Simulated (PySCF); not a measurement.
# HF (hydrogen fluoride) at B97-D-D3(0)/6-311G(2df,2pd) (Cartesian functions)

What is the electrostatic solvation energy at fixed shape (SS(V)PE, water) of HF (hydrogen fluoride) at B97-D-D3(0)/6-311G(2df,2pd) (Cartesian functions)? Input form: a Python script.

Program for the calculation: PySCF 2.14.0.

8 further runs of the same task are left out: 8 set aside as unsound or not needed.

**What was measured.**

From NIST CCCBDB, for the gas: dipole moment 1.82 D.

How close the calculation comes is told below.

### 1 Starting point

HF: 2 atoms, total charge 0, spin state singlet. As SMILES, `F`. The coordinates come from a PBE0-D4/def2-TZVP relaxation.

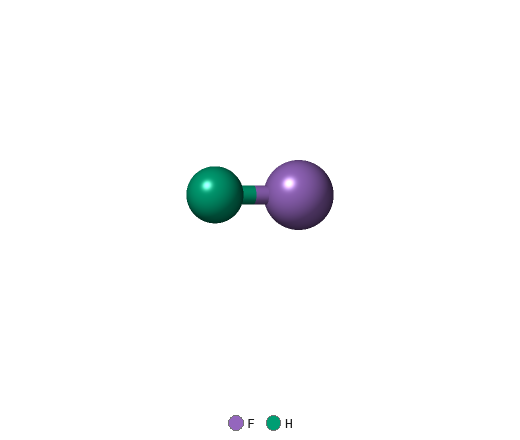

Viewed from a chosen angle; fluorine purple, hydrogen teal.

### 2 Energy and forces at B97-D-D3(0)/6-311G(2df,2pd) (Cartesian functions)

File mol.xyz:

```xyz
2

F     -0.390000     0.144600    -0.196400
H      0.390000    -0.144600     0.196400
```

File calc.py:

```python
import pyscf.grad
from pyscf import gto, dft

mol = gto.M(
    atom='mol.xyz',
    cart=True,
    symmetry=True,
    verbose=4,
    spin=0,
    basis='6-311g(2df,2pd)',
    max_memory=1860,
)

ks = dft.RKS(mol)
ks.xc = 'b97-d'
ks.disp = 'd3zero'
ks.kernel()

etot = ks.e_tot
print('E = %.10f Eh' % etot)
grad = ks.Gradients().kernel()
ks.analyze()
```

On the command line:

```bash
$ OMP_NUM_THREADS=1 python calc.py
```

The program printed:

```text
WARN: This version does not support symmetry Coov for cartesian GTO basis. Its subgroup C2v is used

PySCF version 2.14.0

[INPUT] num. atoms = 2
[INPUT] num. electrons = 10
[INPUT] charge = 0
[INPUT] spin (= nelec alpha-beta = 2S) = 0
[INPUT] symmetry True subgroup None
[INPUT] Mole.unit = angstrom
[INPUT] Cartesian GTO integrals (6d 10f)
[INPUT] Symbol           X                Y                Z      unit          X                Y                Z       unit  Magmom
[INPUT]  1 F     -0.390000000000   0.144600000000  -0.196400000000 AA   -0.736993188580   0.273254397612  -0.371142210865 Bohr   0.0
[INPUT]  2 H      0.390000000000  -0.144600000000   0.196400000000 AA    0.736993188580  -0.273254397612   0.371142210865 Bohr   0.0

nuclear repulsion = 5.17695231349631
point group symmetry = Coov, use subgroup C2v
symmetry origin: [-0.58959455  0.21860352 -0.29691377]
symmetry axis x: [0.         0.80528251 0.59289129]
symmetry axis y: [ 0.53021711  0.50268995 -0.68276836]
symmetry axis z: [ 0.84786191 -0.31436111  0.42697456]
num. orbitals of irrep A1 = 24
num. orbitals of irrep A2 = 4
num. orbitals of irrep B1 = 11
num. orbitals of irrep B2 = 11
number of shells = 16
number of NR pGTOs = 65
number of NR cGTOs = 50
basis = 6-311g(2df,2pd)
ecp = {}

******** <class 'pyscf.dft.rks_symm.SymAdaptedRKS'> ********
method = SymAdaptedRKS
initial guess = minao
damping factor = 0
level_shift factor = 0
DIIS = <class 'pyscf.scf.diis.CDIIS'>
diis_start_cycle = 1
diis_space = 8
diis_damp = 0
SCF conv_tol = 1e-09
SCF conv_tol_grad = None
SCF max_cycles = 50
direct_scf = True
direct_scf_tol = 1e-13
XC library pyscf.dft.libxc version 7.0.0
    S. Lehtola, C. Steigemann, M. J.T. Oliveira, and M. A.L. Marques.,  SoftwareX 7, 1–5 (2018)
XC functionals = b97-d
radial grids:
    Treutler-Ahlrichs [JCP 102, 346 (1995); DOI:10.1063/1.469408] (M4) radial grids

[... 47 lines left out ...]
Total Energy =                        -100.430506627621156
[... 3 lines left out ...]
Two-electron Coulomb Energy =           55.949537365176134
[... 8 lines left out ...]
MO #2 (A1 #2), energy= -1.08483722368264 occ= 2
[... 3 lines left out ...]
MO #6 (A1 #4), energy= 0.0112612669668088 occ= 0
[... 3 lines left out ...]
MO #10 (A1 #6), energy= 0.704037445430092 occ= 0
[... 3 lines left out ...]
MO #14 (A1 #8), energy= 1.19763126092003 occ= 0
[... 3 lines left out ...]
MO #18 (B1 #4), energy= 2.16500497271953 occ= 0
[... 3 lines left out ...]
MO #22 (A2 #2), energy= 3.03503702254264 occ= 0
[... 3 lines left out ...]
MO #26 (B1 #6), energy= 3.87822539919134 occ= 0
[... 3 lines left out ...]
MO #30 (A1 #16), energy= 4.71250554691531 occ= 0
[... 3 lines left out ...]
MO #34 (B1 #8), energy= 6.52910836738168 occ= 0
[... 3 lines left out ...]
MO #38 (B2 #9), energy= 7.59911283382729 occ= 0
[... 3 lines left out ...]
MO #42 (A1 #20), energy= 8.99192997005806 occ= 0
[... 3 lines left out ...]
MO #46 (B2 #11), energy= 20.5092132108025 occ= 0
[... 3 lines left out ...]
MO #50 (A1 #24), energy= 81.4395801572158 occ= 0
[... 16 lines left out ...]
pop of  0  F 3dxy         0.00163
pop of  0  F 3dxz         0.00221
pop of  0  F 3dyy         0.00076
pop of  0  F 3dyz         0.00051
pop of  0  F 3dzz         0.00064
pop of  0  F 4dxx         0.00056
pop of  0  F 4dxy         0.00014
pop of  0  F 4dxz         0.00020
pop of  0  F 4dyy         0.00119
pop of  0  F 4dyz         0.00004
pop of  0  F 4dzz         0.00109
pop of  0  F 4fxxx        0.00004
pop of  0  F 4fxxy        0.00009
pop of  0  F 4fxxz        0.00015
pop of  0  F 4fxyy        0.00004
pop of  0  F 4fxyz        0.00010
pop of  0  F 4fxzz        0.00005
pop of  0  F 4fyyy        0.00001
pop of  0  F 4fyyz        0.00001
pop of  0  F 4fyzz        0.00001
pop of  0  F 4fzzz        0.00001
pop of  1  H 1s           0.55375
pop of  1  H 2s           0.00946
pop of  1  H 3s           0.00706
pop of  1  H 2px          0.00144
pop of  1  H 2py          0.00382
pop of  1  H 2pz          0.00354
pop of  1  H 3px          0.00052
pop of  1  H 3py          0.00013
pop of  1  H 3pz          0.00019
pop of  1  H 3dxx         0.00030
pop of  1  H 3dxy         0.00006
pop of  1  H 3dxz         0.00008
pop of  1  H 3dyy         0.00050
pop of  1  H 3dyz         0.00002
pop of  1  H 3dzz         0.00045
 ** Mulliken atomic charges  **
charge of    0F =     -0.41868
charge of    1H =      0.41868
Dipole moment(X, Y, Z, Debye):  1.47200, -0.54577,  0.74128
```

Wall time 1.3 s (1 thread of Arm Neoverse V2, shared host); peak memory 0.27 GiB.

### 3 Energy and gradient at B97-D-D3(0)/6-311G(2df,2pd) (Cartesian functions, SS(V)PE water)

File start.xyz:

```xyz
2
FH
F     -0.390000     0.144600    -0.196400
H      0.390000    -0.144600     0.196400
```

File calc.py:

```python
import pyscf.grad
from pyscf import gto, dft, solvent

molecule = gto.M(
    atom='start.xyz',
    cart=True,
    symmetry=True,
    spin=0,
    basis='6-311g(2df,2pd)',
    max_memory=1860,
    verbose=4,
)

myscf = dft.RKS(molecule)
myscf.xc = 'b97-d'
myscf = myscf.PCM()
myscf.with_solvent.method = 'SS(V)PE'
myscf.with_solvent.eps = 78.3553
myscf.disp = 'd3zero'
myscf.kernel()

etot = myscf.e_tot
print(f'total energy: {etot:.8f} hartree')
grad = myscf.Gradients().kernel()
myscf.analyze()
```

On the command line:

```bash
$ OMP_NUM_THREADS=1 python calc.py
```

The program printed:

```text
WARN: This version does not support symmetry Coov for cartesian GTO basis. Its subgroup C2v is used

PySCF version 2.14.0

[INPUT] num. atoms = 2
[INPUT] num. electrons = 10
[INPUT] charge = 0
[INPUT] spin (= nelec alpha-beta = 2S) = 0
[INPUT] symmetry True subgroup None
[INPUT] Mole.unit = angstrom
[INPUT] Cartesian GTO integrals (6d 10f)
[INPUT] Symbol           X                Y                Z      unit          X                Y                Z       unit  Magmom
[INPUT]  1 F     -0.390000000000   0.144600000000  -0.196400000000 AA   -0.736993188580   0.273254397612  -0.371142210865 Bohr   0.0
[INPUT]  2 H      0.390000000000  -0.144600000000   0.196400000000 AA    0.736993188580  -0.273254397612   0.371142210865 Bohr   0.0

nuclear repulsion = 5.17695231349631
point group symmetry = Coov, use subgroup C2v
symmetry origin: [-0.58959455  0.21860352 -0.29691377]
symmetry axis x: [0.         0.80528251 0.59289129]
symmetry axis y: [ 0.53021711  0.50268995 -0.68276836]
symmetry axis z: [ 0.84786191 -0.31436111  0.42697456]
num. orbitals of irrep A1 = 24
num. orbitals of irrep A2 = 4
num. orbitals of irrep B1 = 11
num. orbitals of irrep B2 = 11
number of shells = 16
number of NR pGTOs = 65
number of NR cGTOs = 50
basis = 6-311g(2df,2pd)
ecp = {}

******** <class 'pyscf.solvent._attach_solvent.PCMSymAdaptedRKS'> ********
method = PCMSymAdaptedRKS
initial guess = minao
damping factor = 0
level_shift factor = 0
DIIS = <class 'pyscf.scf.diis.CDIIS'>
diis_start_cycle = 1
diis_space = 8
diis_damp = 0
SCF conv_tol = 1e-09
SCF conv_tol_grad = None
SCF max_cycles = 50
direct_scf = True
direct_scf_tol = 1e-13
XC library pyscf.dft.libxc version 7.0.0
    S. Lehtola, C. Steigemann, M. J.T. Oliveira, and M. A.L. Marques.,  SoftwareX 7, 1–5 (2018)
XC functionals = b97-d
radial grids:
    Treutler-Ahlrichs [JCP 102, 346 (1995); DOI:10.1063/1.469408] (M4) radial grids

[... 20 lines left out ...]
Solvent Energy = -0.000117961240690438
[... 17 lines left out ...]
Solvent Energy = -0.00798347340982567
[... 15 lines left out ...]
Solvent Energy = -0.00797670315944528
[... 18 lines left out ...]
Total Energy =                        -100.437653885003428
[... 3 lines left out ...]
Two-electron Coulomb Energy =           56.007588437215951
[... 8 lines left out ...]
MO #2 (A1 #2), energy= -1.08215380653749 occ= 2
[... 3 lines left out ...]
MO #6 (A1 #4), energy= 0.0363155378543318 occ= 0
[... 3 lines left out ...]
MO #10 (A1 #6), energy= 0.698504141183545 occ= 0
[... 3 lines left out ...]
MO #14 (A1 #8), energy= 1.22224824646245 occ= 0
[... 3 lines left out ...]
MO #18 (B2 #4), energy= 2.17156824713325 occ= 0
[... 3 lines left out ...]
MO #22 (A2 #2), energy= 3.05525294207708 occ= 0
[... 3 lines left out ...]
MO #26 (B2 #6), energy= 3.8922160458478 occ= 0
[... 3 lines left out ...]
MO #30 (A1 #16), energy= 4.72731412681166 occ= 0
[... 3 lines left out ...]
MO #34 (B1 #8), energy= 6.52811881977584 occ= 0
[... 3 lines left out ...]
MO #38 (B2 #9), energy= 7.60457251198919 occ= 0
[... 3 lines left out ...]
MO #42 (A1 #20), energy= 8.99879521173022 occ= 0
[... 3 lines left out ...]
MO #46 (B2 #11), energy= 20.5092988603726 occ= 0
[... 3 lines left out ...]
MO #50 (A1 #24), energy= 81.4419408724062 occ= 0
[... 16 lines left out ...]
pop of  0  F 3dxy         0.00149
pop of  0  F 3dxz         0.00209
pop of  0  F 3dyy         0.00070
pop of  0  F 3dyz         0.00046
pop of  0  F 3dzz         0.00057
pop of  0  F 4dxx         0.00053
pop of  0  F 4dxy         0.00013
pop of  0  F 4dxz         0.00018
pop of  0  F 4dyy         0.00114
pop of  0  F 4dyz         0.00004
pop of  0  F 4dzz         0.00105
pop of  0  F 4fxxx        0.00004
pop of  0  F 4fxxy        0.00010
pop of  0  F 4fxxz        0.00015
pop of  0  F 4fxyy        0.00003
pop of  0  F 4fxyz        0.00010
pop of  0  F 4fxzz        0.00004
pop of  0  F 4fyyy        0.00001
pop of  0  F 4fyyz        0.00001
pop of  0  F 4fyzz        0.00001
pop of  0  F 4fzzz        0.00001
pop of  1  H 1s           0.52908
pop of  1  H 2s           0.00982
pop of  1  H 3s           0.00752
pop of  1  H 2px          0.00119
pop of  1  H 2py          0.00306
pop of  1  H 2pz          0.00284
pop of  1  H 3px          0.00048
pop of  1  H 3py          0.00014
pop of  1  H 3pz          0.00019
pop of  1  H 3dxx         0.00036
pop of  1  H 3dxy         0.00005
pop of  1  H 3dxz         0.00007
pop of  1  H 3dyy         0.00054
pop of  1  H 3dyz         0.00002
pop of  1  H 3dzz         0.00050
 ** Mulliken atomic charges  **
charge of    0F =     -0.44414
charge of    1H =      0.44414
Dipole moment(X, Y, Z, Debye):  1.67107, -0.61958,  0.84153
```

It took 1.9 s on 1 thread of Arm Neoverse V2, shared host; peak memory 0.28 GiB.

### 4 Results

Level: B97-D-D3(0)/6-311G(2df,2pd) (Cartesian functions).

| quantity | value |
| --- | --- |
| gas phase: total energy | -100.43051 Eh |
| gas phase: dipole moment | 1.74 D |
| gas phase: HOMO energy | -9.00 eV |
| gas phase: LUMO energy | 0.31 eV |
| gas phase: HOMO–LUMO gap | 9.30 eV |
| gas phase: dispersion energy | 0.00 kJ/mol |
| gas phase: largest force on an atom | 0.165 eV/Å |
| SS(V)PE, water: total energy | -100.43765 Eh |
| SS(V)PE, water: dipole moment | 1.97 D |
| SS(V)PE, water: HOMO energy | -9.01 eV |
| SS(V)PE, water: LUMO energy | 0.99 eV |
| SS(V)PE, water: HOMO–LUMO gap | 10.00 eV |
| SS(V)PE, water: dispersion energy | 0.00 kJ/mol |
| SS(V)PE, water: solvent term in the energy | -20.9 kJ/mol |
| SS(V)PE, water: largest force on an atom | 0.417 eV/Å |
| energy change from gas to solvent at fixed shape | -0.194 eV |

The solvent model (SS(V)PE, water) lowers the energy by 0.19 eV (−18.8 kJ/mol) at the same shape. It holds the electrostatic part alone, without cavity or dispersion terms. The largest force (SS(V)PE, water) is 0.42 eV/Å: the shape isn't a stationary point for this species at this level. At B97-D-D3(0)/6-311G(2df,2pd): The measured dipole moment is 1.82 D (NIST CCCBDB); the computed value is 0.08 D (5 %) too low.
